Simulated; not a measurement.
# Y_i (4-fold void) (+2) in a 64-atom cell of YF3 (Pnma)

Aim: the structure, spin and electronic states of Y_i (4-fold void) in YF3 (Pnma) with charge +2. The model is a cell of 64 host atoms with 1 Y put in.

Method: plane-wave PAW DFT, PBEsol; relaxation and single points of a defect supercell at fixed charge in a uniform background.

### 1. Starting point

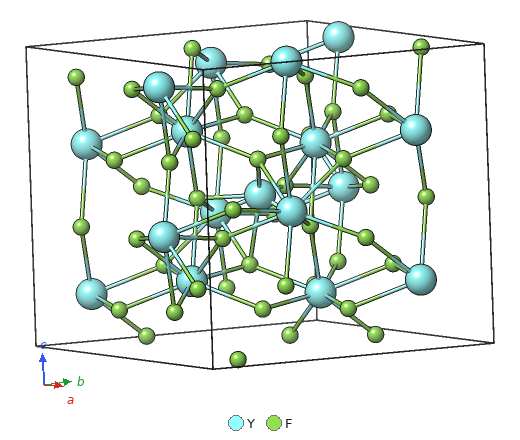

The starting structure, seen from a free direction (yttrium teal, fluorine green). Bonds to atoms that aren't drawn are left out.

The cell holds 65 atoms: 17 Y and 48 F. Cell: a = 9.320 Å, b = 9.320 Å, c = 8.738 Å, α = 90.0°, β = 90.0°, γ = 85.6°. It derives from YF3 (space group Pnma). Nearest the centre at fractional (0.485, 0.534, 0.053): Y65 at 0.00 Å, F26 at 1.83 Å, F13 at 1.84 Å, F19 at 1.84 Å, F54 at 1.86 Å, Y4 at 2.21 Å, F47 at 2.30 Å, F15 at 2.44 Å. The cell carries charge +2.

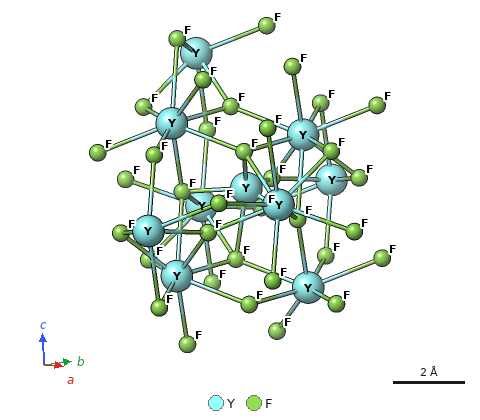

The atoms within 5 Å of the centre.

Coordinates:

```xyz
65
Lattice="6.3310 6.8394 0.0000 -6.3310 6.8394 0.0000 0.0000 0.0000 8.7381" Properties=species:S:1:pos:R:3 pbc="T T T"
Y    -2.3368    5.1295    4.1010
Y     3.9943    5.1295    4.1010
Y    -0.8287    1.7098    1.9165
Y    -0.8287    8.5492    1.9165
Y     0.8287    5.1295    2.4525
Y     0.8287   11.9689    2.4525
Y    -3.9943    8.5492    0.2680
Y     2.3368    8.5492    0.2680
F     1.0450    2.9878    1.6515
F     1.0450    9.8272    1.6515
F     2.1205    3.8515    3.8360
F     2.1205   10.6909    3.8360
F    -2.1205    7.2712    0.5330
F     4.2105    7.2712    0.5330
F    -1.0450    6.4075    2.7175
F     5.2860    6.4075    2.7175
F    -3.0192    8.5492    2.5753
F     3.3118    8.5492    2.5753
F    -0.1463    5.1295    0.3908
F    -0.1463   11.9689    0.3908
F     0.1463    1.7098    3.9782
F     0.1463    8.5492    3.9782
F    -3.3118    5.1295    1.7937
F     3.0192    5.1295    1.7937
F    -5.2860    7.2712    1.6515
F     1.0450    7.2712    1.6515
F    -4.2105    6.4075    3.8360
F     2.1205    6.4075    3.8360
F    -2.1205    2.9878    0.5330
F    -2.1205    9.8272    0.5330
F    -1.0450    3.8515    2.7175
F    -1.0450   10.6909    2.7175
Y    -2.3368    5.1295    8.4700
Y     3.9943    5.1295    8.4700
Y    -0.8287    1.7098    6.2855
Y    -0.8287    8.5492    6.2855
Y     0.8287    5.1295    6.8216
Y     0.8287   11.9689    6.8216
Y    -3.9943    8.5492    4.6370
Y     2.3368    8.5492    4.6370
F     1.0450    2.9878    6.0206
F     1.0450    9.8272    6.0206
F     2.1205    3.8515    8.2051
F     2.1205   10.6909    8.2051
F    -2.1205    7.2712    4.9020
F     4.2105    7.2712    4.9020
F    -1.0450    6.4075    7.0865
F     5.2860    6.4075    7.0865
F    -3.0192    8.5492    6.9444
F     3.3118    8.5492    6.9444
F    -0.1463    5.1295    4.7598
F    -0.1463   11.9689    4.7598
F     0.1463    1.7098    8.3472
F     0.1463    8.5492    8.3472
F    -3.3118    5.1295    6.1627
F     3.0192    5.1295    6.1627
F    -5.2860    7.2712    6.0206
F     1.0450    7.2712    6.0206
F    -4.2105    6.4075    8.2051
F     2.1205    6.4075    8.2051
F    -2.1205    2.9878    4.9020
F    -2.1205    9.8272    4.9020
F    -1.0450    3.8515    7.0865
F    -1.0450   10.6909    7.0865
Y    -0.3106    6.9645    0.4591
```

The host's dielectric constants go in as inputs: (2.82, 2.74, 2.68) for the electrons alone, (10.04, 9.91, 15.72) with the ions, from a response run on this crystal (DFPT, PBEsol) at that run's own cell.

The cell's shortest repeat is 8.7 Å.

The total moment is held at 1 μB.

### 2. Relaxing the atoms, PBEsol

Each atom starts 0.05 Å or so off its site in a random direction. Forces are taken at one point at (¼, ¼, ¼). The cell holds 2 electrons fewer than the neutral one, with a uniform background that keeps it neutral on the whole. The electron count is odd, so at least one spin is unpaired; this run locks the moment at 1 μB.

Contents of qp2_M1.relax/input.yaml:

```yaml
crystal:
  lattice:
    - [6.33103595, 6.83936158, 0.0]
    - [-6.33103595, 6.83936158, 0.0]
    - [0.0, 0.0, 4.36903083]
  atoms:
    - { symbol: "Y", position: [0.19045052, 0.55954948, 0.93865484] }
    - { symbol: "Y", position: [0.69045052, 0.05954948, 0.93865484] }
    - { symbol: "Y", position: [0.05954948, 0.19045052, 0.43865484] }
    - { symbol: "Y", position: [0.55954948, 0.69045052, 0.43865484] }
    - { symbol: "Y", position: [0.44045052, 0.30954948, 0.56134516] }
    - { symbol: "Y", position: [0.94045052, 0.80954948, 0.56134516] }
    - { symbol: "Y", position: [0.30954948, 0.94045052, 0.06134516] }
    - { symbol: "Y", position: [0.80954948, 0.44045052, 0.06134516] }
    - { symbol: F, position: [0.30095837, 0.13589913, 0.3780092] }
    - { symbol: F, position: [0.80095837, 0.63589913, 0.3780092] }
    - { symbol: F, position: [0.44904163, 0.11410087, 0.8780092] }
    - { symbol: F, position: [0.94904163, 0.61410087, 0.8780092] }
    - { symbol: F, position: [0.36410087, 0.69904163, 0.1219908] }
    - { symbol: F, position: [0.86410087, 0.19904163, 0.1219908] }
    - { symbol: F, position: [0.38589913, 0.55095837, 0.6219908] }
    - { symbol: F, position: [0.88589913, 0.05095837, 0.6219908] }
    - { symbol: F, position: [0.38655222, 0.86344778, 0.58945129] }
    - { symbol: F, position: [0.88655222, 0.36344778, 0.58945129] }
    - { symbol: F, position: [0.36344778, 0.38655222, 0.08945129] }
    - { symbol: F, position: [0.86344778, 0.88655222, 0.08945129] }
    - { symbol: F, position: [0.13655222, 0.11344778, 0.91054871] }
    - { symbol: F, position: [0.63655222, 0.61344778, 0.91054871] }
    - { symbol: F, position: [0.11344778, 0.63655222, 0.41054871] }
    - { symbol: F, position: [0.61344778, 0.13655222, 0.41054871] }
    - { symbol: F, position: [0.11410087, 0.94904163, 0.3780092] }
    - { symbol: F, position: [0.61410087, 0.44904163, 0.3780092] }
    - { symbol: F, position: [0.13589913, 0.80095837, 0.8780092] }
    - { symbol: F, position: [0.63589913, 0.30095837, 0.8780092] }
    - { symbol: F, position: [0.05095837, 0.38589913, 0.1219908] }
    - { symbol: F, position: [0.55095837, 0.88589913, 0.1219908] }
    - { symbol: F, position: [0.19904163, 0.36410087, 0.6219908] }
    - { symbol: F, position: [0.69904163, 0.86410087, 0.6219908] }
  supercell: [1, 1, 2]
  defects:
    - { interstitial: { symbol: "Y", position: [0.484622, 0.533681, 0.052539] } }
total_charge: 2
basis:
  ecutwfc: 420
  xc_grid: 2
hamiltonian:
  xc: pbesol
kpoints:
  mp_grid: { grid: [1, 1, 1], shift: [0.25, 0.25, 0.25] }
magnetization:
  spin_polarized: true
  initial_magnetization: 1
  spin_locking: { lock_magnetization: hard }
scf:
  occupations: { method: fixed }
  max_iter: 60
output:
  forces: true
  charged_corrections: { epsilon: [2.82, 2.74, 2.68], static_epsilon: [10.04, 9.91, 15.72] }
relax:
  f_tol: 0.02
  max_steps: 80
  random_displacement: { amplitude: 0.05, seed: 9108 }
checkpoint:
  write: "../qp2_M1.relax.run"
  compress: false
  write_wavefunctions: true
  write_every: 100000
```

Started as:

```console
$ dft run input.yaml --threads 4 --pin off --max-ram 7536MiB --backend cpu --events-out ev --progress --plain --runs-dir out
```

Numbers of over 12 decimals in the logs are rounded to 6 here.

Log:

```text
[... repeated set-up lines and file paths are left out, and long positions are rounded to six places ...]
Engine: dft, aarch64-unknown-linux-gnu
Pseudopotentials: kind: paw
Pseudopotential: Y, paw, valence charge 11, recommended cutoff 420 eV (normal), Y.paw
Pseudopotential: F, paw, valence charge 7, recommended cutoff 420 eV (normal), F.paw
Functional definition: PBEsol
  exchange = pbesol_x
  correlation = pbesol_c
Crystal: 65 atoms, lattice volume = 756.720 Å³
Basis set: ecut = 420 eV, 14795 PW (Γ), exchange–correlation on 128×128×120 points (8 copies of the dense FFT grid, shifted against one another)
Bands: 326, of which v1, the nominal top of the filled ones, is band 261 counted from 1 (260 counted from 0)
Symmetry: 1 space group operations
k-points: 1
Non-local potential: Y, projectors of the file, l = 0: 3, l = 1: 2, l = 2: 2, l = 3: 1
Non-local potential: F, projectors of the file, l = 0: 2, l = 1: 2, l = 2: 1
PAW form: soft (Blöchl's): semilocal exchange-correlation on the pseudo side does not see the compensation charge
PAW frozen core: Y, regenerated for the run's functional, and the local potential with it (the file was generated under x = pbe(κ = 0.804, μ = 0.219515), c = pbe(β = 0.066725))
PAW frozen core: F, regenerated for the run's functional, and the local potential with it (the file was generated under x = pbe(κ = 0.804, μ = 0.219515), c = pbe(β = 0.066725))
PAW one-centre angular grid: Y, 590 points (default); XC on 64 Gauss nodes
PAW one-centre angular grid: F, 110 points (default); XC on 64 Gauss nodes
Initial density: superposition of atomic densities (chi_scale 0.1, normalization cell, long waves kept (reshape's long-wave potential 0.62 eV rms))
Starting moments: Σ|m| = 1 μB on 65 of 65 sites
Initial wavefunctions: pseudopotential atomic-orbital guess
Functional: x = pbesol(κ = 0.804, μ = 0.123457), c = pbesol(β = 0.046)
SCF iter   1: F=—  HF=-103118.759205 eV  |F-HF|=—  |Δ(HF+E_count)|=         —  Δρ=8.01e-2 (↑7.57e-2 ↓8.01e-2)  dr2=3.72e2  dr2_m=3.72e-1  M=1.000 μB ∫|m|=1.068 μB  β_m=0.30  ethr=3.10e-3  ⟨swp⟩=5.0  Hψ=2646  notcnv=0  defer=126
preconditioner: auto → Resta (q_TF=auto, 2.564 Å⁻¹)  ε∞=4.5  [insulator: Δε(μ)=0.124 eV  Ē_g=15.797 eV  n_scr=218 (ndim 8)  ℏωp=29.6 eV  f_vac=0.000  ε∞_Penn≈4.5]
spin=Collinear: Resta preconditioning applied to the charge; magnetization (m = ρ↑ − ρ↓) channel mixes plain (no charge-response kernel on spin).
SCF iter   2: F=—  HF=-103085.249652 eV  |F-HF|=—  |Δ(HF+E_count)|=    3.35e1  Δρ=3.00e-2 (↑2.94e-2 ↓3.00e-2)  dr2=2.86e1  dr2_m=1.73e-1  M=1.000 μB ∫|m|=1.088 μB  β_m=0.31  ethr=3.10e-3  ⟨swp⟩=4.0  Hψ=1505  notcnv=0  defer=127
SCF iter   3: F=—  HF=-103079.744850 eV  |F-HF|=—  |Δ(HF+E_count)|=    5.50e0  Δρ=1.69e-2 (↑1.67e-2 ↓1.69e-2)  dr2=1.15e1  dr2_m=8.53e-2  M=1.000 μB ∫|m|=1.071 μB  β_m=0.53  ethr=3.10e-3  ⟨swp⟩=2.0  Hψ=950  notcnv=0  defer=126
SCF iter   4: F=—  HF=-103076.788038 eV  |F-HF|=—  |Δ(HF+E_count)|=    2.96e0  Δρ=7.83e-3 (↑7.83e-3 ↓7.72e-3)  dr2=2.56e0  dr2_m=1.11e-2  M=1.000 μB ∫|m|=1.047 μB  β_m=0.57  ethr=2.21e-3  ⟨swp⟩=2.0  Hψ=1210  notcnv=0  defer=127
SCF iter   5: F=—  HF=-103076.158632 eV  |F-HF|=—  |Δ(HF+E_count)|=   6.29e-1  Δρ=2.06e-3 (↑2.06e-3 ↓2.06e-3)  dr2=1.82e-1  dr2_m=1.62e-4  M=1.000 μB ∫|m|=1.037 μB  β_m=0.73  ethr=4.92e-4  ⟨swp⟩=3.0  Hψ=1059  notcnv=0  defer=127
SCF iter   6: F=—  HF=-103076.170864 eV  |F-HF|=—  |Δ(HF+E_count)|=   1.22e-2  Δρ=8.92e-4 (↑8.92e-4 ↓8.81e-4)  dr2=1.76e-2  dr2_m=9.89e-5  M=1.000 μB ∫|m|=1.036 μB  β_m=0.73  ethr=3.49e-5  ⟨swp⟩=2.5  Hψ=906  notcnv=0  defer=127
SCF iter   7: F=—  HF=-103076.175532 eV  |F-HF|=—  |Δ(HF+E_count)|=   4.67e-3  Δρ=2.95e-4 (↑2.95e-4 ↓2.95e-4)  dr2=1.90e-3  dr2_m=1.25e-5  M=1.000 μB ∫|m|=1.036 μB  β_m=0.81  ethr=3.37e-6  ⟨swp⟩=2.0  Hψ=1016  notcnv=0  defer=127
SCF iter   8: F=—  HF=-103076.178296 eV  |F-HF|=—  |Δ(HF+E_count)|=   2.76e-3  Δρ=1.68e-4 (↑1.68e-4 ↓1.63e-4)  dr2=5.86e-4  dr2_m=8.49e-7  M=1.000 μB ∫|m|=1.035 μB  β_m=0.74  ethr=3.65e-7  ⟨swp⟩=2.0  Hψ=1022  notcnv=0  defer=127
SCF iter   9: F=—  HF=-103076.178369 eV  |F-HF|=—  |Δ(HF+E_count)|=   7.33e-5  Δρ=3.99e-5 (↑3.75e-5 ↓3.99e-5)  dr2=5.95e-5  dr2_m=8.53e-8  M=1.000 μB ∫|m|=1.035 μB  β_m=0.83  ethr=1.12e-7  ⟨swp⟩=2.0  Hψ=1017  notcnv=0  defer=127
SCF iter  10: F=—  HF=-103076.178380 eV  |F-HF|=—  |Δ(HF+E_count)|=   1.09e-5  Δρ=2.33e-5 (↑2.33e-5 ↓2.26e-5)  dr2=1.03e-5  dr2_m=2.31e-8  M=1.000 μB ∫|m|=1.035 μB  β_m=0.83  ethr=1.92e-9  ⟨swp⟩=4.5  Hψ=1956  notcnv=0
SCF iter  11: F=-103076.178379 eV  HF=-103076.178380 eV  |F-HF|=6.36e-7  |Δ(HF+E_count)|=   2.74e-7  Δρ=7.57e-6 (↑7.57e-6 ↓7.49e-6)  dr2=1.39e-6  dr2_m=1.95e-9  M=1.000 μB ∫|m|=1.035 μB  ethr=1.92e-9  ⟨swp⟩=3.0  Hψ=1470  notcnv=0
SCF 1 converged in 11 iterations: F = -103076.178379 eV  dr2 = 1.39e-6
  greatest PAW one-centre occupation: 0.994 electrons in one spin orbital (limit 2), on the Y atom at site 64 (counted from 0), in its partial waves of l = 0
relax step   1: F+E_penalty+E_count = -103076.17837941 eV  Δ(F+E_penalty+E_count) = +0.000e0 eV  max|allowed force component| = 1.131e1 eV/Å  Δτ_max = 0.0000 Å  (11 SCF iters, dr2 threshold 1.00e-5 eV, accepted)
[... the SCF cycles and remarks between the steps are left out from here to the last step ...]
relax step   2: F+E_penalty+E_count = -103083.10789184 eV  Δ(F+E_penalty+E_count) = -6.930e0 eV  max|allowed force component| = 6.080e0 eV/Å  Δτ_max = 0.1949 Å  (8 SCF iters, dr2 threshold 1.00e-4 eV, accepted)
relax step   3: F+E_penalty+E_count = -103086.53166037 eV  Δ(F+E_penalty+E_count) = -3.424e0 eV  max|allowed force component| = 1.786e0 eV/Å  Δτ_max = 0.1949 Å  (7 SCF iters, dr2 threshold 1.00e-4 eV, accepted)
relax step   4: F+E_penalty+E_count = -103087.93153264 eV  Δ(F+E_penalty+E_count) = -1.400e0 eV  max|allowed force component| = 4.267e-1 eV/Å  Δτ_max = 0.2000 Å  (6 SCF iters, dr2 threshold 1.00e-4 eV, accepted)
relax step   5: F+E_penalty+E_count = -103088.09080218 eV  Δ(F+E_penalty+E_count) = -1.593e-1 eV  max|allowed force component| = 3.831e-1 eV/Å  Δτ_max = 0.2000 Å  (7 SCF iters, dr2 threshold 1.14e-5 eV, accepted)
relax step   6: F+E_penalty+E_count = -103088.13507264 eV  Δ(F+E_penalty+E_count) = -4.427e-2 eV  max|allowed force component| = 9.681e-2 eV/Å  Δτ_max = 0.0694 Å  (6 SCF iters, dr2 threshold 9.17e-6 eV, accepted)
relax step   7: F+E_penalty+E_count = -103088.14109878 eV  Δ(F+E_penalty+E_count) = -6.026e-3 eV  max|allowed force component| = 3.505e-2 eV/Å  Δτ_max = 0.0451 Å  (6 SCF iters, dr2 threshold 5.99e-7 eV, accepted)
SCF iter   1: F=—  HF=-103088.140958 eV  |F-HF|=—  |Δ(HF+E_count)|=         —  Δρ=2.65e-4 (↑2.65e-4 ↓2.50e-4)  dr2=1.10e-3  dr2_m=1.58e-5  M=1.000 μB ∫|m|=1.032 μB  β_m=0.30  ethr=2.78e-6  ⟨swp⟩=5.0  Hψ=1374  notcnv=0  defer=127
SCF iter   2: F=—  HF=-103088.140782 eV  |F-HF|=—  |Δ(HF+E_count)|=   1.75e-4  Δρ=1.80e-4 (↑1.80e-4 ↓1.70e-4)  dr2=4.95e-4  dr2_m=7.63e-6  M=1.000 μB ∫|m|=1.032 μB  β_m=0.59  ethr=2.12e-7  ⟨swp⟩=1.5  Hψ=697  notcnv=0  defer=127
SCF iter   3: F=—  HF=-103088.140676 eV  |F-HF|=—  |Δ(HF+E_count)|=   1.07e-4  Δρ=2.88e-5 (↑2.87e-5 ↓2.88e-5)  dr2=1.61e-5  dr2_m=1.49e-7  M=1.000 μB ∫|m|=1.032 μB  β_m=0.60  ethr=9.50e-8  ⟨swp⟩=2.0  Hψ=963  notcnv=0  defer=121
SCF iter   4: F=—  HF=-103088.142034 eV  |F-HF|=—  |Δ(HF+E_count)|=   1.36e-3  Δρ=1.11e-5 (↑1.11e-5 ↓1.06e-5)  dr2=2.32e-6  dr2_m=2.27e-8  M=1.000 μB ∫|m|=1.032 μB  β_m=0.71  ethr=3.08e-9  ⟨swp⟩=2.0  Hψ=1034  notcnv=0  defer=121
SCF iter   5: F=—  HF=-103088.142034 eV  |F-HF|=—  |Δ(HF+E_count)|=  5.24e-10  Δρ=2.32e-6 (↑2.32e-6 ↓2.20e-6)  dr2=1.19e-7  dr2_m=7.63e-10  M=1.000 μB ∫|m|=1.032 μB  β_m=0.82  ethr=4.46e-10  ⟨swp⟩=2.0  Hψ=1006  notcnv=0  defer=121
SCF iter   6: F=-103088.142034 eV  HF=-103088.142034 eV  |F-HF|=6.34e-9  |Δ(HF+E_count)|=   2.82e-8  Δρ=9.81e-7 (↑9.81e-7 ↓9.73e-7)  dr2=1.84e-8  dr2_m=4.13e-11  M=1.000 μB ∫|m|=1.032 μB  ethr=1.92e-11  ⟨swp⟩=3.5  Hψ=1573  notcnv=0
SCF 8 converged in 6 iterations: F = -103088.142034 eV  dr2 = 1.84e-8
relax step   8: F+E_penalty+E_count = -103088.14203435 eV  Δ(F+E_penalty+E_count) = -9.356e-4 eV  max|allowed force component| = 9.307e-3 eV/Å  Δτ_max = 0.0068 Å  (6 SCF iters, accepted)
NSCF: frozen V_eff on 1 k-points
the band table was solved once a step of the walk had ended and its energy, with any forces and stress, was formed, with the checks that follow a solve (2722 applications of the Hamiltonian). They found nothing against the state; [...]
SCF converged after 6 iterations
Stability checked in part: among states of this total moment the steps that led to this state did not find it unstable. No probe was made; neither looks for a lower state of another moment (fixed_total_moment; see scf.lower_state_search)
Magnetization: 1.0000 μB (261.0000 up, 260.0000 down)
Absolute magnetization: 1.0357 μB (∫|ρ↑−ρ↓|, with the PAW one-centre terms)
Spin contamination: 0.0012 ħ² per cell (⟨S²⟩ above its minimum at these occupations)
Per-site moments (μB) at R_I (Å): [(0.000533855, 0.921105), (0.000454119, 0.916801), (7.742889217775746e-5, 0.918926), [... 62 left out ...]
Free energy (F): -103088.142034 eV
Harris-Foulkes:  -103088.142034 eV  (|F-HF|=6.34e-9)
Internal energy: -103088.142034 eV  (E = F + TS)
E sigma→0 (E₀):  -103088.142034 eV
Fermi energy:    11.649228 (↑ 11.649228, ↓ 6.120545) eV
--- Per-component energies (eV) ---
  E_band       = -2430.066312
  E_kinetic    = 15111.847080
  E_local      = -32707.425588  (includes V_loc(G=0)·N_el)
  E_nonlocal   = 4406.750096
  E_hartree    = 11559.296140
  E_xc         = -6717.492772
  E_vxc        = -8269.784969  (∫ρ·V_xc dr)
  E_paw        = -56446.377010  (= ΣΔE_a)
  E_vpaw       = -4090.139004  (= ΣTr[D̂ρ^β])
  E_aug_tail   = 0.098254  (compensation charges beyond the density's cutoff)
  E_ewald      = -38299.404616
  E_core_change = 4.566384  (= ΣΔE_core)
  E_smearing   = -0.000000  (= −TS)
  E_closure    = 0.000000  (closes the sum)
  E_deformation_potential = 35.288684  (in the stress; not in F)
  Σ components = -103088.142034   (vs F -103088.142034, Δ=0.00e0)
--- Forces (eV/Å), atoms counted from 1 ---
  atom   1  Y      0.00365681     0.00063134    -0.00555460
  atom   2  Y     -0.00070482     0.00182951     0.00056645
  [... 1 atom left out ...]
  atom   4  Y     -0.00105003    -0.00904470    -0.00332793
  [... 8 atoms left out ...]
  atom  13  F      0.00607038     0.00530642     0.00317023
  [... 1 atom left out ...]
  atom  15  F     -0.00128926     0.00103930     0.00263716
  [... 3 atoms left out ...]
  atom  19  F      0.00195756     0.00465426    -0.00636439
  [... 6 atoms left out ...]
  atom  26  F      0.00122166    -0.00241372    -0.00826467
  [... 6 atoms left out ...]
  atom  33  Y     -0.00235330    -0.00165678    -0.00077697
  [... 13 atoms left out ...]
  atom  47  F      0.00532806    -0.00441486    -0.00197844
  [... 6 atoms left out ...]
  atom  54  F      0.00640397    -0.00175108    -0.00168941
  [... 5 atoms left out ...]
  atom  60  F     -0.00533886    -0.00399713    -0.00135730
  [... 4 atoms left out ...]
  atom  65  Y     -0.00095293     0.00218755     0.00930601
  max |Σ_I F_I| component: 3.59e-5 eV/Å
--- Charged-cell corrections in eV (Makov–Payne, q = +2.000 e, ε = [10.040, 9.910, 15.720]) ---
  F (periodic)     = -103088.142034  (uncorrected; the corrections below are reported, never added to it)
  E_corr1          = +0.750577  (monopole, q²α_M/2ε̄L, of the cell on which ε is isotropic)
  F Makov-Payne    = -103087.391457  (F + E_corr1; no measured alignment; for a localised charge, not one spread in a band: unchecked)
  no potential alignment in this run, which stands beside a crystal: run the host's input off dft write-host-input, and read the two finished runs by dft place-levels (neither reads a slab, a wire or a sheet, whose cell leaves a vacuum)
--- Band table (eV) ---
  k-point 0 ↑: bands = ["-32.4956", "-32.4670", "-32.4097", "-32.4051", [... 318 left out ...] "16.1641", "16.1985", "16.2274", "16.2449"]
  k-point 0 ↓: bands = ["-32.4693", "-32.4565", "-32.4089", "-32.4044", [... 318 left out ...] "16.1795", "16.2093", "16.2472", "16.2846"]
--- Relaxed structure (8 steps of the walk, 8 accepted, 0 SCFs on fresh bases) ---
  F+E_penalty+E_count = -103088.14203435 eV   max|allowed force component| = 9.307e-3 eV/Å
  atoms:
    - { symbol: Y, position: [0.183432, 0.559551, 0.460461] }
    - { symbol: Y, position: [0.701453, 0.062649, 0.473723] }
    [... 1 atom left out ...]
    - { symbol: Y, position: [0.549212, 0.733274, 0.280685] }
    [... 8 atoms left out ...]
    - { symbol: F, position: [0.341430, 0.701835, 0.058165] }
    [... 1 atom left out ...]
    - { symbol: F, position: [0.398184, 0.541492, 0.290560] }
    [... 3 atoms left out ...]
    - { symbol: F, position: [0.330379, 0.379123, 0.066235] }
    [... 6 atoms left out ...]
    - { symbol: F, position: [0.630323, 0.411212, 0.202268] }
    [... 6 atoms left out ...]
    - { symbol: Y, position: [0.166303, 0.562755, 0.949906] }
    [... 13 atoms left out ...]
    - { symbol: F, position: [0.386602, 0.561813, 0.810047] }
    [... 6 atoms left out ...]
    - { symbol: F, position: [0.669221, 0.606319, 0.922113] }
    [... 5 atoms left out ...]
    - { symbol: F, position: [0.628541, 0.312488, 0.941397] }
    [... 4 atoms left out ...]
    - { symbol: Y, position: [0.496400, 0.517691, 0.032356] }
```

Run time: 6.2 min. Hardware: 4 threads of Arm Neoverse N1, shared host; peak memory 2.8 GiB.

[end of part 1 of 2]

[Logs are printed without paths, hosts, clocks, repeated set-up lines and the standing remarks that a program may print on its own settings, such as how far it seeks lower states.]

[Hosts, paths, dates, database ids (printed as entryN), source tags and the programs' standing remarks are cut or masked in the printed files.]

[A defect's name tells the site on which it was built; relaxed atoms can leave that site.]

[For some hosts the program warned that the k-mesh of the response run may be too coarse for force constants and the static dielectric constant; such warnings are not shown here.]
